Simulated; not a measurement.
## Run report: HF, geometry relaxation

- system: HF
- method: RKS PBE0-D4/def2-TZVP

Figures and captions count atoms from 1; the log counts them from 0 in places.

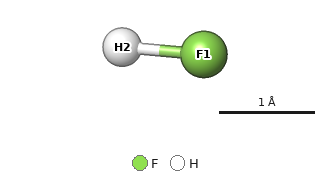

Figure 1. The starting structure (ball-and-stick view, seen at a tilt; atoms are numbered from 1 in the order of the input).

Results in brief

| quantity | value |
| --- | --- |
| outcome | converged |
| total energy | −2731.8032 eV |
| mean-field energy | −2731.8017 eV |
| dispersion energy | −0.0015 eV |
| SCF solution under orbital rotations | stable |
| largest force (length of the vector) at the end | under 0.001 eV/Å |
| dipole moment | 1.93 D |
| hardware | 4 threads of Arm Neoverse V2, 23 GiB of memory available, shared host |
| peak memory | 0.41 GiB |

Input
```yaml
crystal:
  periodic: [false, false, false]
  atoms:
    - {symbol: F, position_ang: [1.151780, -1.260921, 0.074081]}
    - {symbol: H, position_ang: [1.647214, -0.950231, 0.787796]}
basis:
  gaussian: {orbitals: def2-TZVP}
hamiltonian: {xc: pbe0, dispersion: d4}
relax: {f_tol: 0.005, max_steps: 200}
```

Run as:
```bash
dft run in.yaml --threads 4 --pin off --events-out ev --progress --plain --max-ram 9574MiB
```

Output
```
Functional definition: PBE0
  name "PBE0"
  cite "Adamo & Barone, J. Chem. Phys. 110, 6158 (1999) doi:10.1063/1.478522"
  cite "Perdew, Burke & Ernzerhof, Phys. Rev. Lett. 77, 3865 (1996) doi:10.1103/PhysRevLett.77.3865"
  parent pbe
  parameter a = 0.25
  parameter kappa = 0.804
  parameter beta = 0.06672455060314922
  exchange = (1 - a)*pbe_x(kappa = kappa, mu = beta*pi^2/3) + a*exact_x
  correlation = pbe_c(beta = beta)
200 factors; their error is unknown
mean field evaluation 1: about -2730.4221 eV, gradient 3.2e1 eV
mean field evaluation 2: about -2729.1595 eV, gradient 4.5e1 eV
mean field evaluation 4: about -2731.7888 eV, gradient 1.2e-1 eV
mean field evaluation 8: about -2731.8015 eV, gradient 1.2e-2 eV
mean field -2731.80148809 eV, -100.3918530058 hartree, gradient 6.9e-6 eV, S^2 0.000000; 0 other end points of the search recorded, 0 dependent functions left out
the calculation of the forces begins
reference -2731.80149657 eV, -100.3918533173 hartree; 5, 5 occupied and 32, 32 virtual orbitals, 200 factors
relax step   1: F+E_penalty+E_count = -2731.80300225 eV  Δ(F+E_penalty+E_count) = +0.000e0 eV  max|allowed force component| = 1.230e-1 eV/Å  Δτ_max = 0.0000 Å  (21 SCF iters, accepted)
these checks for a lower state are left out or cut short: starts, cluster_reference, orbital_swaps, neighbouring_geometries, increment
200 factors; their error is unknown
mean field evaluation 16: about -2731.7890 eV, gradient 7.2e-5 eV
mean field -2731.80169132 eV, -100.3918604744 hartree, gradient 2.5e-5 eV, S^2 0.000000; 0 other end points of the search recorded, 0 dependent functions left out
the calculation of the forces begins
reference -2731.80169977 eV, -100.3918607847 hartree; 5, 5 occupied and 32, 32 virtual orbitals, 200 factors
relax step   2: F+E_penalty+E_count = -2731.80320479 eV  Δ(F+E_penalty+E_count) = -2.025e-4 eV  max|allowed force component| = 2.478e-2 eV/Å  Δτ_max = 0.0011 Å  (25 SCF iters, accepted)
these checks for a lower state are left out or cut short: starts, cluster_reference, orbital_swaps, neighbouring_geometries, increment
200 factors; their error is unknown
mean field -2731.80169997 eV, -100.3918607921 hartree, gradient 2.5e-5 eV, S^2 0.000000; 0 other end points of the search recorded, 0 dependent functions left out
the calculation of the forces begins
reference -2731.80170841 eV, -100.3918611022 hartree; 5, 5 occupied and 32, 32 virtual orbitals, 200 factors
relax step   3: F+E_penalty+E_count = -2731.80321326 eV  Δ(F+E_penalty+E_count) = -8.472e-6 eV  max|allowed force component| = 1.692e-4 eV/Å  Δτ_max = 0.0003 Å  (24 SCF iters, accepted)
200 factors; their error is unknown
mean field evaluation 32: about -2731.7890 eV, gradient 2.0e-5 eV
```

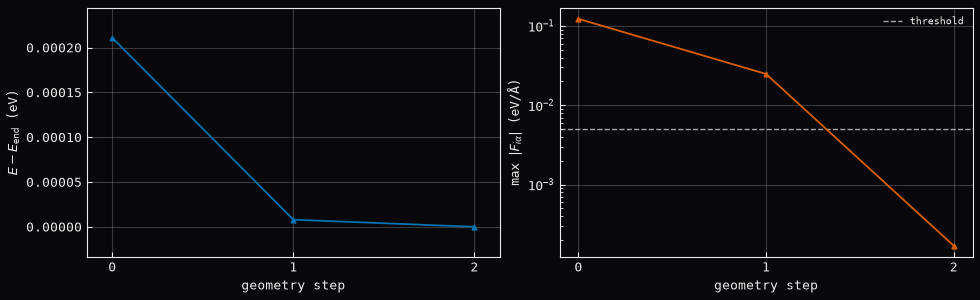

Figure 2. Progress of the relaxation, step by step (the first geometry is step 0 here and step 1 in the log). The atoms keep their places after the best rigid fit (all moves are under 0.005 Å). The energy falls by next to nothing (0.0 eV) in 2 geometry steps. The largest force component goes from 0.12 to 0.00017 eV/Å.

```
mean field -2731.80169997 eV, -100.3918607921 hartree, gradient 2.5e-5 eV, S^2 0.000000; 1 other end points of the search recorded, 0 dependent functions left out
the calculation of the forces begins
reference -2731.80170841 eV, -100.3918611022 hartree; 5, 5 occupied and 32, 32 virtual orbitals, 200 factors
Total energy: -2731.80322170 eV, -100.3919167147 hartree
Atom 0 at     1.152491    -1.260475     0.075105 Å, force    -0.000117    -0.000074    -0.000169 eV/Å
Atom 1 at     1.646503    -0.950677     0.786772 Å, force     0.000117     0.000074     0.000169 eV/Å
Dipole moment:     0.215218     0.134965     0.310040 e Å
```

Trajectory as extended XYZ (Å, eV, eV/Å), 3 frames, from step=1 to step=3
```
2
Properties=species:S:1:pos:R:3:forces:R:3 step=1 energy=-2731.80300
F     1.1518   -1.2609    0.0741    0.0854   0.0536   0.1230
H     1.6472   -0.9502    0.7878   -0.0854  -0.0536  -0.1230
2
Properties=species:S:1:pos:R:3:forces:R:3 step=2 energy=-2731.80321
F     1.1523   -1.2606    0.0749    0.0172   0.0108   0.0248
H     1.6466   -0.9506    0.7870   -0.0172  -0.0108  -0.0248
2
Properties=species:S:1:pos:R:3:forces:R:3 step=3 energy=-2731.80321
F     1.1525   -1.2605    0.0751   -0.0001  -0.0001  -0.0002
H     1.6465   -0.9507    0.7868    0.0001   0.0001   0.0002
```

Cost: the PBE0-D4/def2-TZVP relaxation behind this (2 atoms in its input) needed 0.3 s of wall time on 4 threads of Arm Neoverse V2. The machine was shared, and the program was a development build.
